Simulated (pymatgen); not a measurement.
# V₅B₂Si seen with X-rays and with neutrons

V₅B₂Si (space group I4/mcm, No. 140), with a = 5.810 Å and c = 10.790 Å. The two patterns below are simulations from the same structure, for X-rays of 1.39222 Å and neutrons of 1.594 Å (without magnetic scattering). The axis Q = 4π sin θ/λ doesn’t depend on the wavelength, so lines of the same planes stand at the same place.

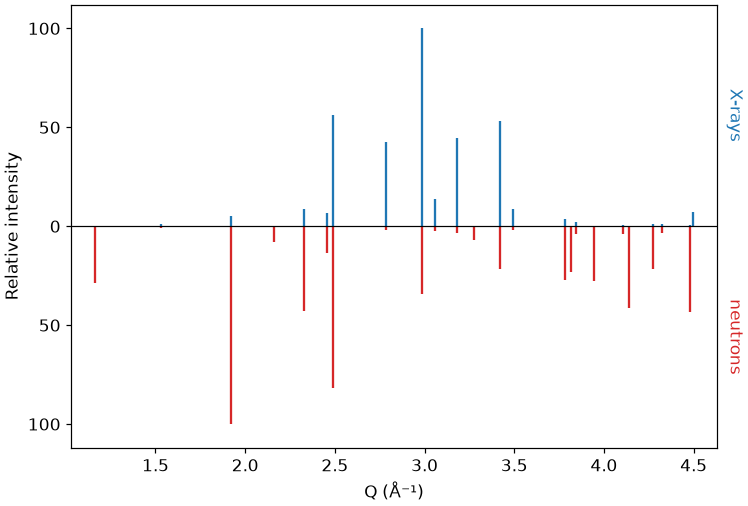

In the range that both cover, (213) (d = 2.106 Å) is the strongest line with X-rays and (112) (d = 3.268 Å) with neutrons. (112) goes from 5 % with X-rays to 100 % with neutrons. (213) goes from 100 % with X-rays to 35 % with neutrons. X-rays scatter from electrons, so V with 23 of them outweighs B with 5, and the atoms' scattering falls off towards high Q. Neutrons scatter from nuclei, without such a fall-off, and with scattering lengths that have nothing to do with the number of electrons: −0.4 fm for V, 4.1 fm for Si and 5.3 fm for B. The negative sign of V means a phase opposite to that of the other nuclei. The X-ray pattern was computed with the atoms at rest, the neutron pattern with B factors of 0.7 to 0.8 Å². Both patterns are scaled to their strongest line in the range shown; lines under about 0.5 % are missing.

What the underlying runs cost (pymatgen, V5SiB2), all on 1 thread of Arm Neoverse V1, shared host:

| run | wall time |
| --- | --- |
| X-ray powder pattern | 1.5 s |
| neutron powder pattern | 1.5 s |
